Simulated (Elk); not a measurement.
# Collinear magnetic orders of EuCo2Pb2 with Elk

A self-consistent run ends on one state, which hangs on the start. Several orders of EuCo2Pb2 are started in Elk and their energies compared.

Program: Elk 11.2.3 (patched build). Level of theory: LDA (Perdew-Wang); all-electron APW+lo, Dirac cores, scalar-relativistic bands. Results are calculated unless marked as measured.

**1. The starting structure**

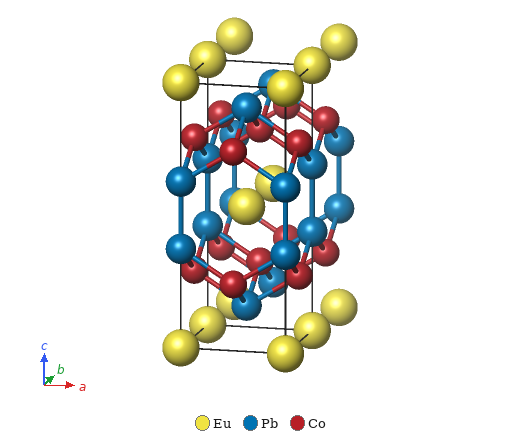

Start, viewed slightly off an axis; europium yellow, lead blue, cobalt red. 1×2×1 cells are drawn. This picture shows the conventional cell, with its axes. Some periodic images of atoms are drawn too.

As a file:

```cif
data_structure
_symmetry_space_group_name_H-M 'P 1'
_symmetry_Int_Tables_number 1
_cell_length_a 6.1398
_cell_length_b 6.1398
_cell_length_c 6.1398
_cell_angle_alpha 139.511
_cell_angle_beta 139.511
_cell_angle_gamma 58.597
_cell_volume 96.67
loop_
_atom_site_label
_atom_site_type_symbol
_atom_site_fract_x
_atom_site_fract_y
_atom_site_fract_z
_atom_site_occupancy
Eu1 Eu 0.00000 0.00000 0.00000 1
Pb2 Pb 0.37319 0.37319 0.00000 1
Pb3 Pb 0.62681 0.62681 0.00000 1
Co4 Co 0.75000 0.25000 0.50000 1
Co5 Co 0.25000 0.75000 0.50000 1
```

The cell is a made-up one and need not be a known phase.

The settings of this session are not all sound (see the inputs), so it shows what such settings give, not the properties of the crystal.

**2. Run 1 (ferro +++)**

Parallel moments need no larger cell; this start tests for a ferromagnetic state only.

The last three numbers of an atom's line are a seed field in its sphere. It points against the wanted moment and shrinks by the factor reducebf each loop.

The input, elk.in:

```
tasks
  0
  33
  73

xctype
  3

rgkmax
  7.0

nempty
  3

swidth
  0.005

reducebf
  0.6

epsengy
  1e-05

maxscl
  100

lmaxi
  2

lmaxapw
  6

lmaxo
  4

spinpol
  .true.

sppath
  './'

avec
  -4.01480252026 4.01480252026 10.11838546649
  4.01480252026 -4.01480252026 10.11838546649
  4.01480252026 4.01480252026 -10.11838546649

atoms
  3
  'Eu.in'
  1
  0.0000000000 0.0000000000 0.0000000000   0.000000 0.000000 -0.500000
  'Pb.in'
  2
  0.3731859200 0.3731859200 0.0000000000   0.000000 0.000000 0.000000
  0.6268140800 0.6268140800 0.0000000000   0.000000 0.000000 0.000000
  'Co.in'
  2
  0.7500000000 0.2500000000 0.5000000000   0.000000 0.000000 -0.200000
  0.2500000000 0.7500000000 0.5000000000   0.000000 0.000000 -0.200000

ngridk
  6 6 6

plot3d
  0 0 0
  1 0 0
  0 1 0
  0 0 1
  31 31 31
```

The run is started by

```sh
$ OMP_NUM_THREADS=2 elk
```

Numbers of over 12 decimals in the logs are rounded to 6 here.

Log:

```text
Warning(init1): few empty states an atom for a second variation :    3.000000000
 they are its basis, with spin, DFT+U, afieldc (12 by default), in Hartree-Fock and RDMFT; 30 and more for pressures
Warning(gndstate): core states of species 2 leak from the muffin-tin :   0.7826522316E-02
Warning(gndstate): core states of species 3 leak from the muffin-tin :   0.9937446674E-03

--- INFO.OUT ---
┌─────────────────────────┐
│ Elk code version 11.2.3 │
└─────────────────────────┘

All units are atomic (Hartree, Bohr, etc.)

┌─────────────────────────────────────────────────┐
│ Ground-state run starting from atomic densities │
└─────────────────────────────────────────────────┘

Lattice vectors :
  -4.014802520       4.014802520       10.11838547
   4.014802520      -4.014802520       10.11838547
   4.014802520       4.014802520      -10.11838547

Reciprocal lattice vectors :
  0.1749187038E-16  0.7825024114      0.3104835909
  0.7825024114      0.1749187038E-16  0.3104835909
  0.7825024114      0.7825024114      0.8330635890E-17

Unit cell volume      :    652.3784216
Brillouin zone volume :   0.3802244299

Muffin-tin inner radius fraction :   0.1000000000E-01

Nuclei treated as point charges

Species : 1 (Eu)
 parameters loaded from : Eu.in
 name : europium
 nuclear charge    :   -63.00000000
 electronic charge :    63.00000000
 atomic mass :    277013.4259
 muffin-tin radius :    2.800000000
 number of radial points in muffin-tin :    697
 inner part over the whole radius :   0.9899008687E-02
 number on inner part of muffin-tin    :    499
 approximate nuclear radius :   0.9548609764E-04
 number of mesh points to nuclear radius :    256
 atomic positions (lattice), magnetic fields (Cartesian) :
  1 :   0.00000000  0.00000000  0.00000000    0.00000000  0.00000000 -0.50000000

Species : 2 (Pb)
 parameters loaded from : Pb.in
 name : lead
 nuclear charge    :   -82.00000000
 electronic charge :    82.00000000
 atomic mass :    377702.4943
 muffin-tin radius :    2.404753578
 number of radial points in muffin-tin :    697
 inner part over the whole radius :   0.9956569530E-02
 number on inner part of muffin-tin    :    499
 approximate nuclear radius :   0.1047603524E-03
 number of mesh points to nuclear radius :    266
 atomic positions (lattice), magnetic fields (Cartesian) :
  1 :   0.37318592  0.37318592  0.00000000    0.00000000  0.00000000  0.00000000
  2 :  -0.37318592 -0.37318592  0.00000000    0.00000000  0.00000000  0.00000000

Species : 3 (Co)
 parameters loaded from : Co.in
 name : cobalt
 nuclear charge    :   -27.00000000
 electronic charge :    27.00000000
 atomic mass :    107428.6517
 muffin-tin radius :    2.271039067
 number of radial points in muffin-tin :    497
 inner part over the whole radius :   0.9847108466E-02
 number on inner part of muffin-tin    :    350
 approximate nuclear radius :   0.7243775530E-04
 number of mesh points to nuclear radius :    168
 atomic positions (lattice), magnetic fields (Cartesian) :
  1 :  -0.25000000  0.25000000  0.50000000    0.00000000  0.00000000 -0.20000000
  2 :   0.25000000 -0.25000000  0.50000000    0.00000000  0.00000000 -0.20000000

Total number of atoms per unit cell :    5
Total muffin-tin volume :    306.5813887
 ratio of muffin-tin to unit cell volume :   0.4699440978

Spin treatment :
 spin-polarised
 global magnetic field (Cartesian) :    0.000000000       0.000000000       0.000000000
 collinear magnetisation in z-direction

Number of Bravais lattice symmetries :   16
Number of crystal symmetries         :   16
Crystal has inversion symmetry
Real symmetric eigensolver will be used

k-point grid :      6     6     6
k-point offset :    0.000000000       0.000000000       0.000000000
k-point set is reduced with full crystal symmetry group
Total number of k-points :       30

Muffin-tin radius times maximum |G+k| :    7.000000000
 using average radius
Maximum |G+k| for APW functions       :    2.880282627
Maximum (1/2)|G+k|²                   :    4.148014006
Maximum |G| for potential and density :    12.00000000
Constant for pseudocharge density :    8
 order of it for each species :   13  13  13
 order of it for pair densities of each species (exact exchange by exxq0 0: 13) :   13   9   8
Radial integration step length :    1

G-vector grid sizes :     45    45    45
Number of G-vectors :    19035

Maximum angular momentum used for
 APW functions            :    6
 outer part of muffin-tin :    4
 inner part of muffin-tin :    2

Total nuclear charge    :   -281.0000000
Total core charge       :    206.0000000
Total valence charge    :    75.00000000
Total excess charge     :    0.000000000
Total electronic charge :    281.0000000

Effective Wigner radius, rₛ :   0.8214255732

Number of empty states         :     15
Total number of valence states :    106
Total number of core states    :    206

Third-order local-orbitals added for an l without core states : T
Total number of local-orbitals :    108

Exchange-correlation functional :      3     0     0
 Perdew-Wang/Ceperley-Alder, Phys. Rev. B 45, 13244 (1992)
 gradient requirement :    0
 local density approximation (LDA)

Smearing type :    3
 Fermi-Dirac
Smearing width :   0.5000000000E-02
Effective electronic temperature (K) :    1578.875124

Mixing type :    3
 Broyden mixing, J. Phys. A: Math. Gen. 17, L317 (1984)

Kohn-Sham potential initialised from atomic data

┌──────────────────────────────┐
│ Self-consistent loop started │
└──────────────────────────────┘

┌─────────────────┐
│ Loop number : 1 │
└─────────────────┘

Energies :
 Fermi                       :     0.265892
 sum of occupied eigenvalues :     -34152.345910380
 electron kinetic            :      63239.095089291
 core electron kinetic       :      62590.129503003
 Coulomb                     :     -117581.96679466
 Coulomb potential           :     -96073.601627314
 nuclear-nuclear             :     -4903.6092196837
 electron-nuclear            :     -129390.70032480
 Hartree                     :      16712.342749831
 Madelung                    :     -69545.165980999
 xc potential                :     -1317.7340100061
 xc effective B-field        :    -0.18913090366911E-01
 external B-field            :      0.000000
 exchange                    :     -1076.8832126521
 correlation                 :     -28.136610223252
 electron entropic           :    -0.15587724116681E-01
 total energy                :     -55447.907115964
 (external B-field energy excluded from total)

Density of states at Fermi energy :    188.0293115
 (states/Hartree/unit cell)

Estimated indirect band gap :   0.1078969162E-02
 from k-point 25 to k-point 23
Estimated direct band gap   :   0.4093495910E-02
 at k-point 27

[...]
atom 2                    :   0.1871316688
 total in muffin-tins        :    1.586560031
 total moment                :    1.713264586

┌─────────────────┐
│ Loop number : 2 │
└─────────────────┘

Energies :
 Fermi                       :     0.236069
 sum of occupied eigenvalues :     -34153.664180665
 electron kinetic            :      63251.446429872
 core electron kinetic       :      62588.134589853
 Coulomb                     :     -117601.62143125
 Coulomb potential           :     -96057.744681678
 nuclear-nuclear             :     -4903.6092196837
 electron-nuclear            :     -129446.08712517
 Hartree                     :      16748.074913597
 Madelung                    :     -69572.749090415
 xc potential                :     -1347.1672609534
 xc effective B-field        :    -0.70376855656387E-01
 external B-field            :      0.000000
 exchange                    :     -1077.8436315349
 correlation                 :     -28.157559222962
 electron entropic           :    -0.23379181065856E-01
 total energy                :     -55456.199571321
 (external B-field energy excluded from total)

Density of states at Fermi energy :    315.4803532
 (states/Hartree/unit cell)

Estimated indirect band gap :   0.4418953242E-04
 from k-point 21 to k-point 30
Estimated direct band gap   :   0.7157932953E-03
 at k-point 26

Charges :
 core                        :    206.0000000
 valence                     :    75.00000000
 interstitial                :    9.162229957
 muffin-tins (core leakage)
  species : 1 (Eu)
   atom 1                    :    56.88722934     (  0.1454021351E-04)
  species : 2 (Pb)
   atom 1                    :    79.66385153     (  0.8429906142E-02)
   atom 2                    :    79.66385153     (  0.8429906142E-02)
  species : 3 (Co)
   atom 1                    :    27.81141883     (  0.9772927961E-03)
   atom 2                    :    27.81141883     (  0.9772927961E-03)
 total in muffin-tins        :    271.8377700
 total calculated charge     :    280.9695001
 total charge                :    281.0000000
 error                       :   0.3049993869E-01

Moments :
 interstitial                :   0.8123478650E-01
 muffin-tins
  species : 1 (Eu)
   atom 1                    :    2.296159743
  species : 2 (Pb)
   atom 1                    :  -0.1000688273E-02
   atom 2                    :  -0.1000688273E-02
  species : 3 (Co)
   atom 1                    :   0.2512089357
   atom 2                    :   0.2512089357
 total in muffin-tins        :    2.796576238
 total moment                :    2.877811024

RMS change in Kohn-Sham potential (target) :    1.786526156     (  0.1000000000E-05)
Absolute change in total energy (target)   :    8.292455357     (  0.1000000000E-04)

[... loops 3 to 28 left out ...]

┌──────────────────┐
│ Loop number : 29 │
└──────────────────┘

Energies :
 Fermi                       :     0.308159
 sum of occupied eigenvalues :     -34133.348055189
 electron kinetic            :      63311.550703978
 core electron kinetic       :      62593.911245916
 Coulomb                     :     -117664.62212184
 Coulomb potential           :     -95973.027086288
 nuclear-nuclear             :     -4903.6092196837
 electron-nuclear            :     -129656.55676507
 Hartree                     :      16895.543862909
 Madelung                    :     -69678.108578696
 xc potential                :     -1471.3248314365
 xc effective B-field        :    -0.546842
 external B-field            :      0.000000
 exchange                    :     -1080.8623167612
 correlation                 :     -28.188055708828
 electron entropic           :    -0.12547057651741E-01
 total energy                :     -55462.134337390
 (external B-field energy excluded from total)

Density of states at Fermi energy :    138.5407215
 (states/Hartree/unit cell)

Estimated indirect band gap :   0.1352845701E-02
 from k-point 12 to k-point 22
Estimated direct band gap   :   0.2470629366E-02
 at k-point 18

Charges :
 core                        :    206.0000000
 valence                     :    75.00000000
 interstitial                :    8.547960865
 muffin-tins (core leakage)
  species : 1 (Eu)
   atom 1                    :    61.15443538     (  0.1336456327E-04)
  species : 2 (Pb)
   atom 1                    :    79.66100005     (  0.7826522273E-02)
   atom 2                    :    79.66100005     (  0.7826522273E-02)
  species : 3 (Co)
   atom 1                    :    25.98780182     (  0.9937447029E-03)
   atom 2                    :    25.98780182     (  0.9937447029E-03)
 total in muffin-tins        :    272.4520391
 total calculated charge     :    280.9748913
 total charge                :    281.0000000
 error                       :   0.2510865039E-01

Moments :
 interstitial                :   0.2483918791
 muffin-tins
  species : 1 (Eu)
   atom 1                    :    6.708641254
  species : 2 (Pb)
   atom 1                    :   0.3216493268E-02
   atom 2                    :   0.3216493268E-02
  species : 3 (Co)
   atom 1                    :  -0.1754530915E-01
   atom 2                    :  -0.1754530915E-01
 total in muffin-tins        :    6.679983622
 total moment                :    6.928375501

RMS change in Kohn-Sham potential (target) :   0.3445518272E-06 (  0.1000000000E-05)
Absolute change in total energy (target)   :   0.8149319910E-05 (  0.1000000000E-04)

Convergence targets achieved

┌──────────────────┐
│ Loop number : 30 │
└──────────────────┘

Energies :
 Fermi                       :     0.308159
 sum of occupied eigenvalues :     -34133.348051038
 electron kinetic            :      63311.550726223
 core electron kinetic       :      62593.911246309
 Coulomb                     :     -117664.62214720
 Coulomb potential           :     -95973.027059435
 nuclear-nuclear             :     -4903.6092196837
 electron-nuclear            :     -129656.55684256
 Hartree                     :      16895.543915046
 Madelung                    :     -69678.108617481
 xc potential                :     -1471.3248758209
 xc effective B-field        :    -0.546842
 external B-field            :      0.000000
 exchange                    :     -1080.8623187188
 correlation                 :     -28.188055751303
 electron entropic           :    -0.12547072190879E-01
 total energy                :     -55462.134342517
 (external B-field energy excluded from total)

Density of states at Fermi energy :    138.5409335
 (states/Hartree/unit cell)

Estimated indirect band gap :   0.1352871451E-02
 from k-point 12 to k-point 22
Estimated direct band gap   :   0.2470713316E-02
 at k-point 18

Charges :
 core                        :    206.0000000
 valence                     :    75.00000000
 interstitial                :    8.547960117
 muffin-tins (core leakage)
  species : 1 (Eu)
   atom 1                    :    61.15443633     (  0.1336456583E-04)
  species : 2 (Pb)
   atom 1                    :    79.66099991     (  0.7826522316E-02)
   atom 2                    :    79.66099991     (  0.7826522316E-02)
  species : 3 (Co)
   atom 1                    :    25.98780187     (  0.9937446674E-03)
   atom 2                    :    25.98780187     (  0.9937446674E-03)
 total in muffin-tins        :    272.4520399
 total calculated charge     :    280.9748914
 total charge                :    281.0000000
 error                       :   0.2510864165E-01

Moments :
 interstitial                :   0.2483925135
 muffin-tins
  species : 1 (Eu)
   atom 1                    :    6.708642080
  species : 2 (Pb)
   atom 1                    :   0.3216510685E-02
   atom 2                    :   0.3216510685E-02
  species : 3 (Co)
   atom 1                    :  -0.1755696091E-01
   atom 2                    :  -0.1755696091E-01
 total in muffin-tins        :    6.679961179
 total moment                :    6.928353693

┌──────────────────────────────┐
│ Self-consistent loop stopped │
└──────────────────────────────┘

Warning : core states of species 2 leak from the muffin-tin :   0.7826522316E-02

Warning : core states of species 3 leak from the muffin-tin :   0.9937446674E-03

Wrote STATE.OUT
```

Run time: 4.1 min. Hardware: 2 threads of Intel Xeon Platinum 8488C (Sapphire Rapids), shared host; peak memory 0.19 GiB.

Spin moment in the muffin-tin sphere by atom:

```tsv
atom	spin moment in the muffin-tin sphere (μB)
Eu1	6.71
Pb2	0.00
Pb3	0.00
Co4	-0.02
Co5	-0.02
```

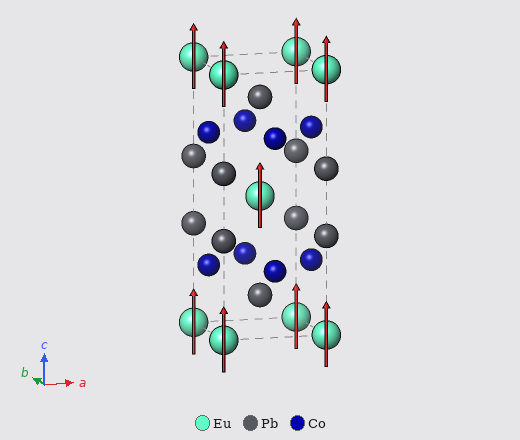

Spin moment in the muffin-tin sphere as arrows, the longest 6.71 μB. Up and down stand for the sign. Arrows give size and sign along the axis of quantisation, drawn up and down the page. Some periodic images of atoms are drawn too.

Numbers from this step:

```
density of states at the Fermi level : 5.091 states/eV/cell
moment between the spheres           : 0.2484 μB
magnetization                        : 6.928 μB
final state                          : ferromagnetic
```

The moments seeded on 2 Co atoms fell under 0.15 μB.

After 30 cycles the largest moment stands at 6.71 μB.

[end of part 1 of 3]

[Logs and program files are shortened in this print: banners, set-up blocks, solver, clock and traceback lines can be left out without a mark of their own.]

[Logs are printed without paths, hosts, clocks, repeated set-up lines and the standing remarks that a program may print on its own settings, such as how far it seeks lower states.]

[Hosts, paths, dates, database ids (printed as entryN), source tags and the programs' standing remarks are cut or masked in the printed files.]

[Where a cell is said to come from a database of computed structures, the database is the Materials Project.]
